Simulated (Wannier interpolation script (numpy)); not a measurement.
# Spin Hall conductivity of ScBi

ScBi in the cubic space group Fm3̄m, a = 6.024 Å. The run is an LDA calculation with spin–orbit coupling in the unnamed code; Wannier functions (4 × 4 × 4 k-points) carry it to the 92 × 92 × 92 points of the sum, with Fermi occupations at 300 K. The component σ^z_xy gives the flow along x of spin along z when the field points along y; the unit is (ħ/e) S/cm, and numbers given in ħ/2e are twice as large. In this cubic crystal one number holds for every such set of perpendicular axes, up to the sign.

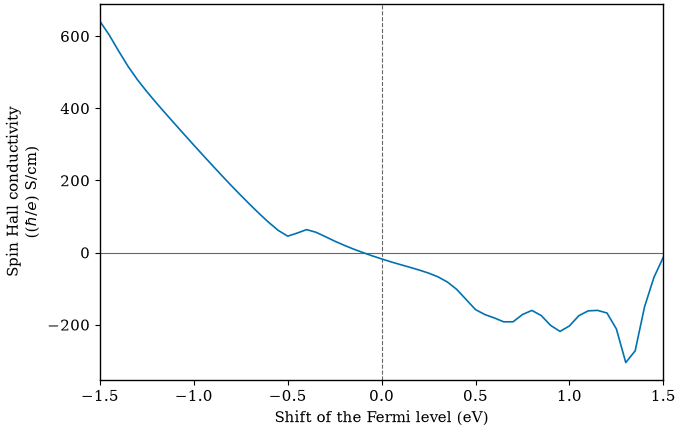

The spin Hall conductivity of the neutral crystal, at zero shift, is −18 (ħ/e) S/cm. A shift by up to 0.1 eV either way takes it anywhere between −34 and 0 (ħ/e) S/cm. The curve crosses zero at about −0.10 eV. The curve lies farthest from zero at −1.50 eV, the edge of the range, with 641 (ħ/e) S/cm. So close to a change of sign, neither the size nor the sign of that value is settled. Small kinks in the curve can come from the finite mesh. The shift moves the filling alone; the bands stay those of the pure crystal. What impurities add to the effect isn't part of this sum. The structure is taken as given: this run doesn't tell whether it is the form that the compound takes at room conditions.

The run (Wannier interpolation script, sums over meshes up to 92×92×92, LDA, spin-orbit, ScBi, 2 atoms, k-mesh 4×4×4, cutoff 420 eV) took 23 s on 4 threads of Intel Xeon Platinum 8488C (Sapphire Rapids), shared host. The earlier runs whose files it reads are not counted.
